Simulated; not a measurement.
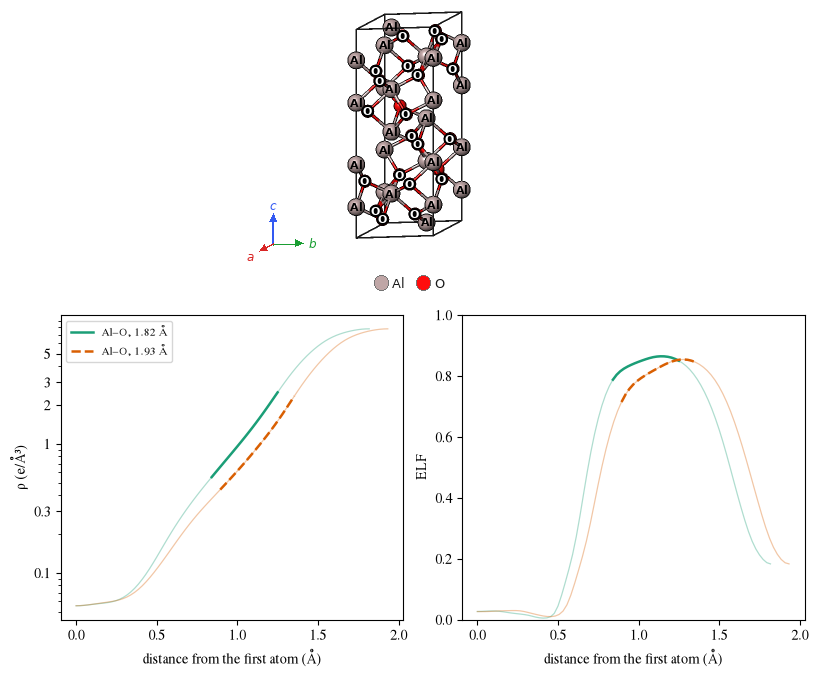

*Al₂O₃. Valence pseudo-density and ELF along straight lines between neighbouring atoms. Thin, pale parts lie inside the atomic spheres. The structure is drawn too.*

Space group R-3c; computed pressure about 25 GPa in this cell.

The calculation used DFT, PBE, plane-wave PAW, default files, scalar-relativistic, frozen cores.

Core electrons are frozen (PAW), and the valence fields are smoothed inside the atomic spheres.

### Compare the contacts.

Al–O (1.82 Å): ρ is about 0.7 e/Å³ halfway; the ELF peaks at about 0.85 in the valence shell of O, 0.7 Å from its nucleus, and is about 0.80 at the midpoint.
Al–O (1.93 Å): ρ is about 0.55 e/Å³ halfway; the ELF peaks at about 0.85 in the valence shell of O, 0.7 Å from its nucleus, and is about 0.75 at the midpoint.

Run time: the run behind this (10 atoms in its input) took 5.9 s of wall time on 4 threads of Intel Xeon 6975P-C (Granite Rapids), with a peak memory of 0.5 GiB. The host was shared, so the time is rough. The program was a development build.
